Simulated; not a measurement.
# SiC: rattled cells, part 2 of 2

The task, for SiC: see what random moves of the atoms cost.

DFT r2SCAN, scalar-relativistic, plane waves, PAW. Earlier steps stand in the parts before.

**10. rms move = 0.288 Å**

Contents of input.yaml:

```yaml
crystal:
  lattice:
    - [3.0756941497, 0.0, 0.0]
    - [-1.5378470748, 2.6636292679, 0.0]
    - [0.0, 0.0, 10.07064648]
  atoms:
    - { symbol: Si, position: [0.7559732075, 0.3464577833, 0.9348296822] }
    - { symbol: Si, position: [0.2728132803, 0.6774309889, 0.425539005] }
    - { symbol: Si, position: [-0.0844619088, -0.0713313623, 0.66875571] }
    - { symbol: Si, position: [0.1706151943, 0.1114251275, 0.2029202315] }
    - { symbol: C, position: [0.6076101285, 0.2696355926, 0.7636058987] }
    - { symbol: C, position: [0.2858878414, 0.626505002, 0.265834496] }
    - { symbol: C, position: [-0.0055911747, 0.0813154768, 0.4850702329] }
    - { symbol: C, position: [-0.0028465684, -0.0414386088, 0.0054427437] }
basis:
  ecutwfc: 500
kpoints:
  mp_grid: { grid: [12, 12, 4] }
hamiltonian:
  xc: r2scan
scf:
  occupations: { method: gaussian, width: 0.05 }
output:
  forces: true
  stress: true
  eigenvalues: true
```

Started as:

```bash
$ dft run input.yaml --threads 2 --pin off --max-ram 5120MiB --backend cpu --events-out ev --progress --plain --runs-dir out
```

Standard output, cut to the lines that bear on the results:

```text
[...]
SCF converged after 9 iterations
Free energy (F): -3559.843150 eV
[...]
E sigma→0 (E₀):  -3559.843150 eV
Entropy (-TS):   -0.000000 eV (-0.000 meV/atom)
Fermi energy:    11.253903 eV
[...]
--- Forces (eV/Å), atoms counted from 1 ---
  atom   1  Si    -1.95636179    -1.94654848     2.27057377
  atom   2  Si     0.56436526     4.41371164     5.74450415
  atom   3  Si     0.58599111     1.20867384     4.63077560
  atom   4  Si     0.02215603    -8.19901990    -7.15971394
  atom   5  C     -0.14439823     0.11774554    -6.49963095
  atom   6  C     -0.87362527     7.10107354    -3.45705238
  atom   7  C     -0.29324502    -5.48675986     2.71753177
  atom   8  C      2.09508932     2.79116268     1.75303456
[...]
--- Stress (GPa, compression-positive) ---
        2.232083      -5.569568      -4.737899
       -5.569562      22.442800       2.721139
       -4.737898       2.721135      21.741453
  P = ⅓ Tr σ = 15.4721 GPa (154.721 kbar)
--- Band table (eV; the first three rows and the last of 292) ---
  k-point 0: bands = ["-7.6943", "-5.5073", "-5.3364", "-2.8681", "0.1597", "4.1464", "4.9730", "5.5293", "7.5794", "8.5382", "8.7314", "9.0240", "9.5005", "10.1186", "10.2277", "11.1129", "13.8392", "14.8127", "15.6642", "16.1879", "16.3693", "16.6493"]
[...]
```

Wall time 19 s (2 threads of AMD EPYC 9R45 (Zen 5), shared host); peak memory 0.96 GiB.

**11. At rms move = 0.212 Å**

Contents of input.yaml:

```yaml
crystal:
  lattice:
    - [3.0580829426, 0.0212865152, 0.0138907761]
    - [-1.5106068083, 2.6639914971, -0.0211967582]
    - [0.0454821216, -0.0538815639, 10.0020410321]
  atoms:
    - { symbol: Si, position: [0.7103267101, 0.3210814517, 0.9211642381] }
    - { symbol: Si, position: [0.4195706042, 0.7594404818, 0.4371152662] }
    - { symbol: Si, position: [-0.1215442877, -0.0571559456, 0.667434465] }
    - { symbol: Si, position: [0.0016710303, -0.0345818977, 0.1966572469] }
    - { symbol: C, position: [0.6634064193, 0.329819667, 0.7489852875] }
    - { symbol: C, position: [0.3055852735, 0.6713721785, 0.2547663521] }
    - { symbol: C, position: [0.0199694618, 0.03209357, 0.5060345285] }
    - { symbol: C, position: [0.0010147884, -0.0220695057, 0.0198406157] }
basis:
  ecutwfc: 500
kpoints:
  mp_grid: { grid: [12, 12, 4] }
hamiltonian:
  xc: r2scan
scf:
  occupations: { method: gaussian, width: 0.05 }
output:
  forces: true
  stress: true
  eigenvalues: true
```

Started as:

```bash
$ dft run input.yaml --threads 2 --pin off --max-ram 5120MiB --backend cpu --events-out ev --progress --plain --runs-dir out
```

Standard output, cut to the lines that bear on the results:

```text
[...]
SCF converged after 9 iterations
Free energy (F): -3561.596059 eV
[...]
E sigma→0 (E₀):  -3561.595548 eV
Entropy (-TS):   -0.001022 eV (-0.128 meV/atom)
Fermi energy:    11.229166 eV
[...]
--- Forces (eV/Å), atoms counted from 1 ---
  atom   1  Si    -0.93718700     0.03474222     7.38311073
  atom   2  Si    -3.19296181    -2.84041968    -0.90446603
  atom   3  Si     2.31541403     0.43956852     7.22437443
  atom   4  Si    -3.89020898     2.62019287    -1.62622226
  atom   5  C     -1.78944301    -0.34406072    -3.36310886
  atom   6  C      4.52973650    -2.02549347     2.09767268
  atom   7  C      2.35466628     2.08926629    -4.59866523
  atom   8  C      0.61008373     0.02627204    -6.21269223
[...]
--- Stress (GPa, compression-positive) ---
       11.692676      -5.208904       2.284748
       -5.208910      -1.392909      -1.024064
        2.284750      -1.024062      25.748710
  P = ⅓ Tr σ = 12.0162 GPa (120.162 kbar)
--- Band table (eV; the first three rows and the last of 292) ---
  k-point 0: bands = ["-7.5022", "-5.8158", "-5.1752", "-2.6094", "0.0206", "4.4548", "4.6098", "6.8774", "7.8067", "8.0250", "8.5813", "8.9304", "9.2179", "10.2689", "10.7754", "11.3963", "13.5740", "15.3381", "15.5183", "16.0137", "16.7337", "17.1867", "17.4378", "17.6979"]
[...]
```

It took 22 s on 2 threads of AMD EPYC 9R45 (Zen 5), shared host; peak memory 0.96 GiB.

**12. Point rms move = 0.347 Å**

Contents of input.yaml:

```yaml
crystal:
  lattice:
    - [3.0405829296, 0.0176943676, 0.0338698057]
    - [-1.504967693, 2.6708437887, -0.050392419]
    - [0.1108988161, -0.1264961387, 10.0887494949]
  atoms:
    - { symbol: Si, position: [0.7533874021, 0.4684998398, 0.9119040442] }
    - { symbol: Si, position: [0.2949598161, 0.6876662271, 0.4425709498] }
    - { symbol: Si, position: [0.0200375476, 0.0495279814, 0.6826214263] }
    - { symbol: Si, position: [-0.0190383403, -0.0050521329, 0.1959148191] }
    - { symbol: C, position: [0.6402068758, 0.246722112, 0.793879368] }
    - { symbol: C, position: [0.4067709513, 0.627614348, 0.2264158932] }
    - { symbol: C, position: [0.0753738387, 0.0708032538, 0.5070650827] }
    - { symbol: C, position: [-0.1716980914, -0.1457816292, -0.0083735833] }
basis:
  ecutwfc: 500
kpoints:
  mp_grid: { grid: [12, 12, 4] }
hamiltonian:
  xc: r2scan
scf:
  occupations: { method: gaussian, width: 0.05 }
output:
  forces: true
  stress: true
  eigenvalues: true
```

Started as:

```bash
$ dft run input.yaml --threads 2 --pin off --max-ram 5120MiB --backend cpu --events-out ev --progress --plain --runs-dir out
```

Standard output, cut to the lines that bear on the results:

```text
Warning: RAYON_NUM_THREADS=2 ignored (pool sized by the plan → 2); use --threads N
[...]
Pseudopotentials: kind: paw
Pseudopotential: Si, paw, valence charge 4, recommended cutoff 500 eV (meta_gga), Si.paw
Pseudopotential: C, paw, valence charge 4, recommended cutoff 500 eV (meta_gga), C.paw
Functional definition: r2SCAN
[...]
Crystal: 8 atoms, lattice volume = 82.176 Å³
Basis set: ecut = 500 eV, 2115 PW (Γ), exchange–correlation on 96×96×300 points (64 copies of the dense FFT grid, shifted against one another)
Bands: 24, of which v1, the nominal top of the filled ones, is band 16 counted from 1 (15 counted from 0)
Symmetry: 1 space group operations
Space group: P1 (ITA 1), of the structure as read, at distance tolerance 4.3e-5 Å
k-points: 292 of 576 (time reversal used)
[...]
SCF converged after 11 iterations
Free energy (F): -3545.809267 eV
[...]
E sigma→0 (E₀):  -3545.808319 eV
Entropy (-TS):   -0.001895 eV (-0.237 meV/atom)
Fermi energy:    11.127259 eV
[...]
--- Forces (eV/Å), atoms counted from 1 ---
  atom   1  Si     9.31730723   -10.91023576    16.60307183
  atom   2  Si     4.31190275    -0.43309339    -2.46849773
  atom   3  Si     0.75333839    -0.35611064     5.14885233
  atom   4  Si     7.25589435     1.72412344    -7.10280343
  atom   5  C     -1.41926057   -13.68838022   -38.12512928
  atom   6  C     -8.91803483    -2.21378819     6.09116236
  atom   7  C     -3.72747719    -0.07733709    -0.25617990
  atom   8  C     -7.57366896    25.95477043    20.10941632
[...]
--- Stress (GPa, compression-positive) ---
       20.194791      -6.331900     -23.559641
       -6.331974      80.145104      65.344943
      -23.559697      65.344883      96.305559
  P = ⅓ Tr σ = 65.5485 GPa (655.485 kbar)
--- Band table (eV; the first three rows and the last of 292) ---
[... band rows left out ...]
[...]
```

It took 21 s on 2 threads of AMD EPYC 9R45 (Zen 5), shared host; peak memory 0.96 GiB.

**13. Results of the scan**

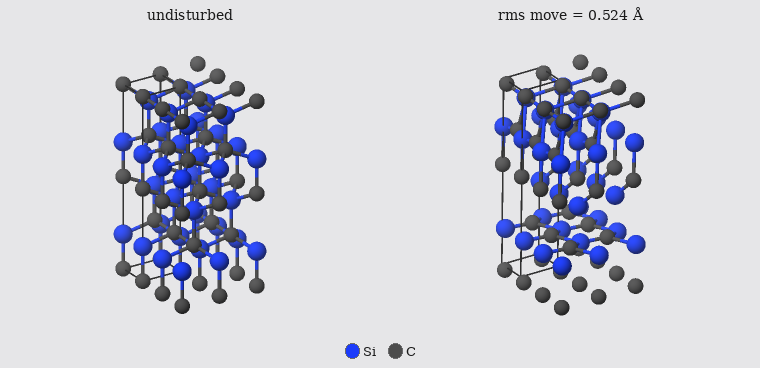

The undisturbed cell and the costliest point of the scan, at one scale, with neighbouring cells.

Collected from the runs (energy zero: the undisturbed cell):

```csv
rms move (Å),ΔE (meV/atom),largest force (eV/Å),shortest distance (Å),pressure (GPa),gap on the mesh (eV)
0.000,0.0,0.00,1.88,0.4,2.60
0.182,520.7,17.01,1.54,12.6,0.00
0.212,467.5,7.60,1.66,12.0,0.00
0.244,1016.3,23.62,1.41,23.0,0.00
0.288,686.6,10.89,1.57,15.5,0.28
0.321,1651.9,29.20,1.37,44.9,0.18
0.347,2440.8,40.53,1.32,65.5,0.00
0.353,1617.7,16.40,1.48,35.8,0.00
0.524,3146.9,44.10,1.29,77.1,0.00
```

Where the gap reads zero, the mesh chosen for the insulator is on the coarse side.

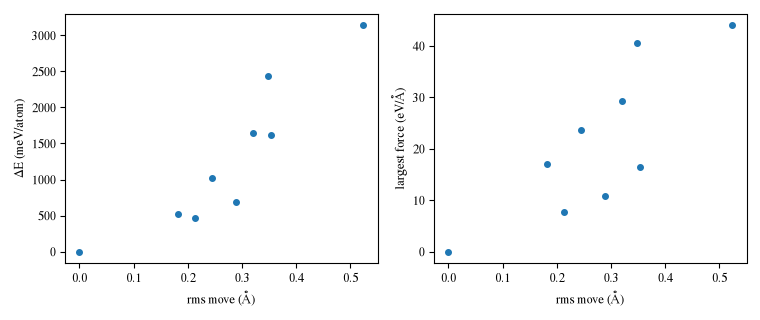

ΔE and largest force along the scan.

**14. What came out**

The summary covers parts 1 to 2.

| quantity | value |
| --- | --- |
| costliest cell | 3146.9 meV/atom at an rms move of 0.524 Å |

**Reading.** The cost runs from 467.5 to 3146.9 meV/atom. Energy over the square of the rms move lies between 8.3 and 20.2 eV/Å² per atom; a harmonic solid under isotropic random moves would keep it roughly constant, while strain and close contacts change it. The gap on the mesh, 2.60 eV at the start, reads zero at rms move = 0.182. Where forces pass 15 eV/Å atoms stand far too close, the PAW spheres overlap strongly and those numbers are rough.
